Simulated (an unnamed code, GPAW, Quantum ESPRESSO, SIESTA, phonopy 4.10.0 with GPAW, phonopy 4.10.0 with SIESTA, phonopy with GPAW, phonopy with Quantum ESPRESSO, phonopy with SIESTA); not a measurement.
# Germanium (Fd-3m): bases and programs for finite displacements, part 2 of 2

How far do programs and bases agree on the phonons of Germanium (Fd-3m)?

Quantum ESPRESSO 7.5; DFT LDA, scalar-relativistic, plane waves, JTH PAW pseudopotentials (first level; the others are named where they enter).

So far, highest frequency (cm⁻¹): step 5 (from forces to phonons, Quantum ESPRESSO LDA (own cell)) 288; step 8 (from forces to phonons, GPAW LDA (own cell)) 291.

## Step 9: The two compared: Quantum ESPRESSO LDA JTH PAW 50 (own cell) and GPAW LDA 600 (own cell)

Modes are matched by rank at each shared wavevector, so modes of unlike symmetry can be paired where their order differs.

Numbers from this step:

```
root-mean-square difference             : 2.18 cm⁻¹
largest difference                      : 3.53 cm⁻¹
root-mean-square difference on the path : 1.8 cm⁻¹
largest difference on the path          : 3.6 cm⁻¹
```

The 12 of 15 modes that differ most. Frequencies side by side:

| q (reciprocal lattice) | mode | Quantum ESPRESSO LDA JTH PAW 50 (own cell) (cm⁻¹) | GPAW LDA 600 (own cell) (cm⁻¹) |
| --- | --- | --- | --- |
| 0 0 0 | 4 | 287.6 | 291.1 |
| 0 0 0 | 5 | 287.6 | 291.1 |
| 0 0 0 | 6 | 287.6 | 291.1 |
| -0.5 0 0 | 1 | 58.68 | 58.29 |
| -0.5 0 0 | 3 | 214.8 | 216 |
| -0.5 0 0 | 4 | 235.8 | 238.3 |
| -0.5 0 0 | 5 | 280.8 | 283.3 |
| -0.5 0 0 | 6 | 280.8 | 283.3 |
| -0.5 -0.5 0 | 3 | 234.6 | 236.3 |
| -0.5 -0.5 0 | 4 | 234.6 | 236.3 |
| -0.5 -0.5 0 | 5 | 267.1 | 269 |
| -0.5 -0.5 0 | 6 | 267.1 | 269 |

Lines: Quantum ESPRESSO LDA JTH PAW 50 (own cell). Phonon branches along the path, in cm⁻¹:

| point | branch 1 | branch 2 | branch 3 | branch 4 | branch 5 | branch 6 |
| --- | --- | --- | --- | --- | --- | --- |
| Γ | 0 | 0 | 0 | 288 | 288 | 288 |
| X | 73 | 73 | 235 | 235 | 267 | 267 |
| U | 70 | 120 | 213 | 227 | 271 | 275 |
| K | 70 | 120 | 213 | 227 | 271 | 275 |
| Γ | 0 | 0 | 0 | 288 | 288 | 288 |
| L | 59 | 59 | 215 | 236 | 281 | 281 |
| W | 106 | 106 | 217 | 217 | 273 | 273 |
| X | 73 | 73 | 235 | 235 | 267 | 267 |

The same for GPAW LDA 600 (own cell):

| point | branch 1 | branch 2 | branch 3 | branch 4 | branch 5 | branch 6 |
| --- | --- | --- | --- | --- | --- | --- |
| Γ | 0 | 0 | 0 | 291 | 291 | 291 |
| X | 73 | 73 | 236 | 236 | 269 | 269 |
| U | 69 | 121 | 214 | 229 | 273 | 277 |
| K | 69 | 121 | 214 | 229 | 273 | 277 |
| Γ | 0 | 0 | 0 | 291 | 291 | 291 |
| L | 58 | 58 | 216 | 238 | 283 | 283 |
| W | 106 | 106 | 218 | 218 | 275 | 275 |
| X | 73 | 73 | 236 | 236 | 269 | 269 |

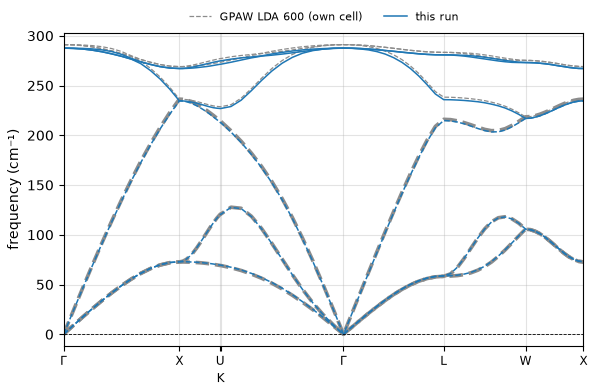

Phonon branches along the path; dashed: GPAW LDA 600 (own cell).

Differences on the mesh leave out the acoustic modes at Γ and count each listed wavevector once.

The largest difference on the solved modes is 3.5 cm⁻¹, 1.2 % of the first level's highest frequency, between 288 and 291 cm⁻¹ as paired by rank.

## Step 10: The level's own cell, SIESTA LDA DZP

A level has its own equilibrium cell, which is sought here; levels that aren't relaxed below take the first one's cell. Strictly confined atomic orbitals (DZP) keep the basis small; forces then carry an error of the basis and a ripple from the real-space grid.

This step: DFT LDA, numerical atomic orbitals (DZP), PseudoDojo norm-conserving pseudopotentials converted to PSML (SIESTA 5.4.2).

The input, relax.py:

```python
import os
import numpy as np
from ase.io import read, write
from ase.units import Rydberg
from ase.calculators.siesta import Siesta
from ase.calculators.siesta.parameters import Species
from ase.constraints import FixSymmetry
from ase.optimize import BFGS
from ase.filters import FrechetCellFilter

def calculator(label):
    return Siesta(label='siesta', directory=label, command='mpirun -n 4 siesta < PREFIX.fdf > PREFIX.out', xc='PW92', basis_set='DZP',
                  energy_shift=0.005 * Rydberg, mesh_cutoff=800 * Rydberg, spin='non-polarized', pseudo_path=os.path.abspath('pseudo'), symlink_pseudos=True,
                  species=[Species(symbol=e, basis_set='DZP', pseudopotential=e + '.psml') for e in ['Ge']],
                  fdf_arguments={'kgrid.MonkhorstPack': ['14 0 0 0.0', '0 14 0 0.0', '0 0 14 0.0'], 'SCF.DM.Tolerance': 1e-6, 'MaxSCFIterations': 200, 'SCF.MustConverge': True,
                                 'ElectronicTemperature': '0.1 eV', 'SCF.Mixer.Weight': 0.2, 'SCF.Mixer.History': 8, 'Diag.ParallelOverK': True,
                                 'Grid.CellSampling': ['0.5 0.5 0.0', '0.5 0.0 0.5', '0.0 0.5 0.5']})

atoms = read('POSCAR')
atoms.set_constraint(FixSymmetry(atoms, symprec=1e-3))
atoms.calc = calculator('relax')
opt = BFGS(FrechetCellFilter(atoms), trajectory='relax.traj')
if not opt.run(fmax=0.002, steps=80):
    raise RuntimeError('relaxation not converged')
print('cell', atoms.cell.cellpar().round(4), 'volume per atom', round(atoms.get_volume() / len(atoms), 4))
```

The input, POSCAR:

```
Ge
 1.0000000000000000
     0.0000000000000000    2.8141506999999990    2.8141506999999990
     2.8141506999999990    0.0000000000000000    2.8141506999999986
     2.8141506999999990    2.8141506999999981    0.0000000000000000
 Ge 
   2
Direct
  0.0000000000000000  0.0000000000000000 -0.0000000000000000
  0.2500000000000000  0.2500000000000000  0.2500000000000000
```

Launch:

```
python relax.py
```

The program printed:

```text
[clock times left out]
Step          Energy          fmax
BFGS:    0    -4855.009871        0.160377
BFGS:    1    -4855.010849        0.125105
BFGS:    2    -4855.012373        0.002604
BFGS:    3    -4855.012375        0.000002
cell [ 4.0009  4.0009  4.0009 60.     60.     60.    ] volume per atom 22.6434
```

Step by step:

| step | energy less that of the first step (eV) | largest force (eV/Å) | volume (Å³) |
| --- | --- | --- | --- |
| 1 | 0.0000 | 0.0004 | 44.57 |
| 2 | -0.0010 | 0.0004 | 44.73 |
| 3 | -0.0025 | 0.0002 | 45.27 |
| 4 | -0.0025 | 0.0002 | 45.29 |

| conventional cell, symmetrised | before | after | change |
| --- | --- | --- | --- |
| a (Å) | 5.628 | 5.658 | +0.5 % |
| b (Å) | 5.628 | 5.658 | +0.5 % |
| c (Å) | 5.628 | 5.658 | +0.5 % |
| volume (Å³/atom) | 22.29 | 22.64 | +1.6 % |

The relaxed structure:

```
Ge
1.0
     0.00000    2.82909    2.82909
     2.82909    0.00000    2.82909
     2.82909    2.82909    0.00000
Ge
2
Direct
  0.00000 0.00000 0.00000
  0.25000 0.25000 0.25000
```

Numbers from this step:

```yaml
volume_per_atom: 22.64 Å³
```

Its volume is 1.6 % above that of the first level.

## Step 11: Forces on displaced supercells, SIESTA LDA DZP (own cell)

The input, forces.py:

```python
import os
import numpy as np
from ase.io import read, write
from ase.units import Rydberg
from ase.calculators.siesta import Siesta
from ase.calculators.siesta.parameters import Species
from glob import glob

def calculator(label):
    return Siesta(label='siesta', directory=label, command='mpirun -n 4 siesta < PREFIX.fdf > PREFIX.out', xc='PW92', basis_set='DZP',
                  energy_shift=0.005 * Rydberg, mesh_cutoff=800 * Rydberg, spin='non-polarized', pseudo_path=os.path.abspath('pseudo'), symlink_pseudos=True,
                  species=[Species(symbol=e, basis_set='DZP', pseudopotential=e + '.psml') for e in ['Ge']],
                  fdf_arguments={'kgrid.MonkhorstPack': ['6 0 0 0.0', '0 6 0 0.0', '0 0 6 0.0'], 'SCF.DM.Tolerance': 1e-6, 'MaxSCFIterations': 200, 'SCF.MustConverge': True,
                                 'ElectronicTemperature': '0.1 eV', 'SCF.Mixer.Weight': 0.2, 'SCF.Mixer.History': 8, 'Diag.ParallelOverK': True,
                                 'Grid.CellSampling': ['0.5 0.5 0.0', '0.5 0.0 0.5', '0.0 0.5 0.5']})

forces = []
for name in sorted(glob('POSCAR-*')):
    atoms = read(name, format='vasp')
    atoms.calc = calculator(name.replace('POSCAR', 'disp'))
    forces.append(atoms.get_forces())
    print(name, 'energy', round(atoms.get_potential_energy(), 6), 'eV  largest force', round(float(abs(forces[-1]).max()), 5), 'eV/A', flush=True)
np.save('forces.npy', np.array(forces))
```

The input, POSCAR:

```
Ge
 1.0000000000000000
     0.0000000000000000    2.8290913999999989    2.8290914000000003
     2.8290913999999989    0.0000000000000000    2.8290913999999998
     2.8290913999999994    2.8290913999999994    0.0000000000000000
 Ge 
   2
Direct
  0.0000000000000000  0.0000000000000000  0.0000000000000000
  0.2500000000000000  0.2500000000000000  0.2500000000000000
```

The input, displace.py:

```python
import phonopy
from phonopy.interface.calculator import read_crystal_structure, write_supercells_with_displacements

cell, info = read_crystal_structure('POSCAR', interface_mode='vasp')
ph = phonopy.Phonopy(cell, supercell_matrix=[2, 2, 2], primitive_matrix='P')
ph.generate_displacements(distance=0.02)
write_supercells_with_displacements('vasp', ph.supercell, ph.supercells_with_displacements)
ph.save('phonopy_disp.yaml')
print(len(ph.supercells_with_displacements), 'displaced supercells of', len(ph.supercell), 'atoms')
```

Launch:

```
python displace.py
python forces.py
```

The program printed:

```text
POSCAR-001 energy -38840.068937 eV  largest force 0.17124 eV/A
```

Hardware: 4 MPI ranks.

Worked out from the results:

```yaml
net_force_left_over_by_displaced_cell: 6.20e-4 eV/Å
```

The largest force component is 0.17 eV/Å.

## Step 12: Force constants by phonopy, SIESTA LDA DZP (own cell)

The input, phonons.py:

```python
import numpy as np
import phonopy

ph = phonopy.load('phonopy_disp.yaml', produce_fc=False, is_nac=False)
f = np.load('forces.npy')
ph.forces = f - f.mean(axis=1, keepdims=True)
ph.produce_force_constants()
ph.symmetrize_force_constants()
ph.run_mesh([2, 2, 2], is_gamma_center=True)
for q, w, x in zip(ph.mesh.qpoints, ph.mesh.weights, ph.mesh.frequencies):
    print('q', np.round(q, 4), 'weight', w, 'THz', np.round(x, 3))
ph.run_mesh([15, 15, 15], is_gamma_center=True)
ph.run_thermal_properties(temperatures=[100, 300], cutoff_frequency=0.05)
for t, F, S, C in zip(*ph.thermal_properties.thermal_properties):
    print(f'T {t:.0f} K  F {F:.3f} kJ/mol  S {S:.3f} J/K/mol  Cv {C:.3f} J/K/mol')
```

Launch:

```
python phonons.py
```

The program printed:

```text
q [0. 0. 0.] weight 1 THz [-0.    -0.     0.     8.653  8.653  8.653]
q [-0.5  0.   0. ] weight 4 THz [1.915 1.915 6.439 7.278 8.597 8.597]
q [-0.5 -0.5  0. ] weight 3 THz [2.159 2.159 7.074 7.074 8.205 8.205]
T 100 K  F 6.004 kJ/mol  S 22.054 J/K/mol  Cv 27.755 J/K/mol
T 300 K  F -3.076 kJ/mol  S 64.358 J/K/mol  Cv 45.865 J/K/mol
```

Worked out from the results:

* mean frequency: 192.1 cm⁻¹
* Debye temperature (second moment): 395 K
* logarithmic mean frequency: 162.6 cm⁻¹
* highest optical zone-centre mode (no LO-TO term): 288.6 cm⁻¹
* lowest optical zone-centre mode: 288.6 cm⁻¹
* lowest mode on the q mesh (acoustic ones at the zone centre apart): 63.86 cm⁻¹
* zero-point energy per atom: 35.72 meV
* heat capacity at 300 K: 22.94 J/(mol atoms K)
* vibrational entropy at 300 K: 32.20 J/(mol atoms K)

No LO-TO term; unit eigenvectors of the mass-weighted matrix. Modes at Γ:

| mode | frequency (cm⁻¹) | symmetry |
| --- | --- | --- |
| 1 | 0.0 | T1u |
| 2 | 0.0 | T1u |
| 3 | 0.0 | T1u |
| 4 | 288.6 | T2g |
| 5 | 288.6 | T2g |
| 6 | 288.6 | T2g |

Frequencies (cm⁻¹) at each irreducible wavevector; negative means imaginary. Frequencies by wavevector:

| q (fractions) | star | mode 1 | mode 2 | mode 3 | mode 4 | mode 5 | mode 6 |
| --- | --- | --- | --- | --- | --- | --- | --- |
| 0 0 0 | 1 | 0 | 0 | 0 | 288.6 | 288.6 | 288.6 |
| -0.5 0 0 | 4 | 63.86 | 63.86 | 214.8 | 242.8 | 286.8 | 286.8 |
| -0.5 -0.5 0 | 3 | 72.03 | 72.03 | 236 | 236 | 273.7 | 273.7 |

The highest mode goes from 287.6 cm⁻¹ in the first level to 288.7 cm⁻¹, in a cell 1.6 % larger.

## Step 13: The two compared: Quantum ESPRESSO LDA JTH PAW 50 (own cell) and SIESTA LDA DZP (own cell)

Modes are paired by rank here, not by symmetry.

Numbers from this step:

| Property | Result |
| --- | --- |
| root-mean-square difference | 4.24 cm⁻¹ |
| largest difference | 7.01 cm⁻¹ |
| root-mean-square difference on the path | 3.8 cm⁻¹ |
| largest difference on the path | 7 cm⁻¹ |

The 12 of 15 modes that differ most. Frequencies side by side:

| q (reciprocal lattice) | mode | Quantum ESPRESSO LDA JTH PAW 50 (own cell) (cm⁻¹) | SIESTA LDA DZP (own cell) (cm⁻¹) |
| --- | --- | --- | --- |
| 0 0 0 | 4 | 287.6 | 288.6 |
| 0 0 0 | 5 | 287.6 | 288.6 |
| 0 0 0 | 6 | 287.6 | 288.6 |
| -0.5 0 0 | 1 | 58.68 | 63.86 |
| -0.5 0 0 | 2 | 58.68 | 63.86 |
| -0.5 0 0 | 4 | 235.8 | 242.8 |
| -0.5 0 0 | 5 | 280.8 | 286.8 |
| -0.5 0 0 | 6 | 280.8 | 286.8 |
| -0.5 -0.5 0 | 3 | 234.6 | 236 |
| -0.5 -0.5 0 | 4 | 234.6 | 236 |
| -0.5 -0.5 0 | 5 | 267.1 | 273.7 |
| -0.5 -0.5 0 | 6 | 267.1 | 273.7 |

Lines: Quantum ESPRESSO LDA JTH PAW 50 (own cell). The phonon branches at the labelled points (cm⁻¹):

| point | branch 1 | branch 2 | branch 3 | branch 4 | branch 5 | branch 6 |
| --- | --- | --- | --- | --- | --- | --- |
| Γ | 0 | 0 | 0 | 288 | 288 | 288 |
| X | 73 | 73 | 235 | 235 | 267 | 267 |
| U | 70 | 120 | 213 | 227 | 271 | 275 |
| K | 70 | 120 | 213 | 227 | 271 | 275 |
| Γ | 0 | 0 | 0 | 288 | 288 | 288 |
| L | 59 | 59 | 215 | 236 | 281 | 281 |
| W | 106 | 106 | 217 | 217 | 273 | 273 |
| X | 73 | 73 | 235 | 235 | 267 | 267 |

The same for SIESTA LDA DZP (own cell):

| point | branch 1 | branch 2 | branch 3 | branch 4 | branch 5 | branch 6 |
| --- | --- | --- | --- | --- | --- | --- |
| Γ | 0 | 0 | 0 | 289 | 289 | 289 |
| X | 72 | 72 | 236 | 236 | 274 | 274 |
| U | 71 | 119 | 215 | 231 | 278 | 281 |
| K | 71 | 119 | 215 | 231 | 278 | 281 |
| Γ | 0 | 0 | 0 | 289 | 289 | 289 |
| L | 64 | 64 | 215 | 243 | 287 | 287 |
| W | 105 | 105 | 220 | 220 | 280 | 280 |
| X | 72 | 72 | 236 | 236 | 274 | 274 |

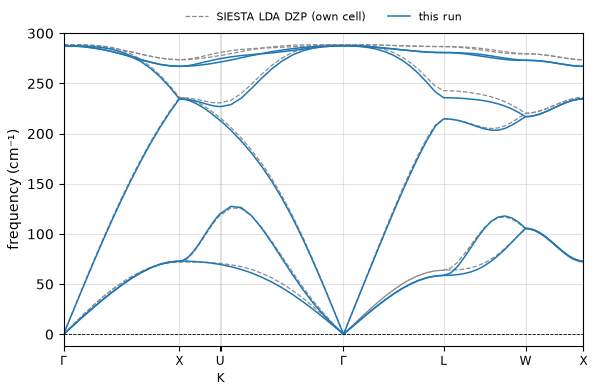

Phonon branches along the path; dashed: SIESTA LDA DZP (own cell).

Differences on the mesh leave out the acoustic modes at Γ and count each listed wavevector once.

The largest difference on the solved modes is 7.0 cm⁻¹, 2.4 % of the first level's highest frequency, between 236 and 243 cm⁻¹ as paired by rank.

## Step 14: All levels side by side

Results are set side by side.

No LO-TO term in any row. Ladder, by row:

| level | volume (Å³/atom) | highest (cm⁻¹) | mean of the real modes (cm⁻¹) | deepest imaginary point, path included (cm⁻¹; 0: none) | zero-point energy (eV/cell) | supercell |
| --- | --- | --- | --- | --- | --- | --- |
| Quantum ESPRESSO LDA JTH PAW 50 (own cell) | 22.29 | 287.6 | 188.7 | 0 | 0.0702 | 2x2x2 |
| GPAW LDA 600 (own cell) | 22.33 | 291.1 | 190.1 | 0 | 0.07071 | 2x2x2 |
| SIESTA LDA DZP (own cell) | 22.64 | 288.7 | 192.1 | 0 | 0.07144 | 2x2x2 |

The highest mode spans 287.6 to 291.1 cm⁻¹ over the rows.

## Step 15: Summary of results

```
space group after relaxation                                                     : Fd-3m
highest optical zone-centre mode (no LO-TO term) (first level)                   : 287.6 cm⁻¹
lowest mode on the q mesh (acoustic ones at the zone centre apart) (first level) : 58.7 cm⁻¹
zero-point energy per atom (first level)                                         : 35.1 meV
heat capacity at 300 K (first level)                                             : 23.0 J/(mol atoms K)
highest frequency, Quantum ESPRESSO LDA JTH PAW 50 (own cell)                    : 287.6 cm⁻¹
highest frequency, GPAW LDA 600 (own cell)                                       : 291.1 cm⁻¹
highest frequency, SIESTA LDA DZP (own cell)                                     : 288.7 cm⁻¹
```

Each in its own relaxed cell, GPAW LDA 600 misses Quantum ESPRESSO LDA JTH PAW 50 by 0.76 %, and SIESTA LDA DZP, the farthest, misses it by 1.5 % of its highest frequency (root mean square). With Quantum ESPRESSO LDA, Germanium is stable on the wavevectors solved, and its spectrum reaches 288 cm⁻¹. GPAW LDA 600 (own cell) and SIESTA LDA DZP (own cell) stand 1.2 % apart by the same measure. Where modes are paired by rank, a crossing of modes can hide larger changes than these shares show. These are harmonic frequencies at zero temperature: anharmonic shifts and linewidths and thermal expansion are left out. In a metal the frequencies hang on the k mesh and the smearing, most of all near Kohn anomalies. The unnamed code's run uses PAW files made for PBE under another functional. The q mesh stands for a supercell only 8.0 Å across, so branches between the solved wavevectors are rough. The electrons are smeared by 0.1 eV in the forces, which acts like an electron temperature; in a metal or semimetal, modes can move by several per cent with it and with the k mesh.

[Host names and launcher messages were left out of these logs when they were recorded.]

[Logs are printed without paths, hosts, clocks, repeated set-up lines and the standing remarks that a program may print on its own settings, such as how far it seeks lower states.]

[Hosts, paths, dates, database ids (printed as entryN), source tags and the programs' standing remarks are cut or masked in the printed files.]
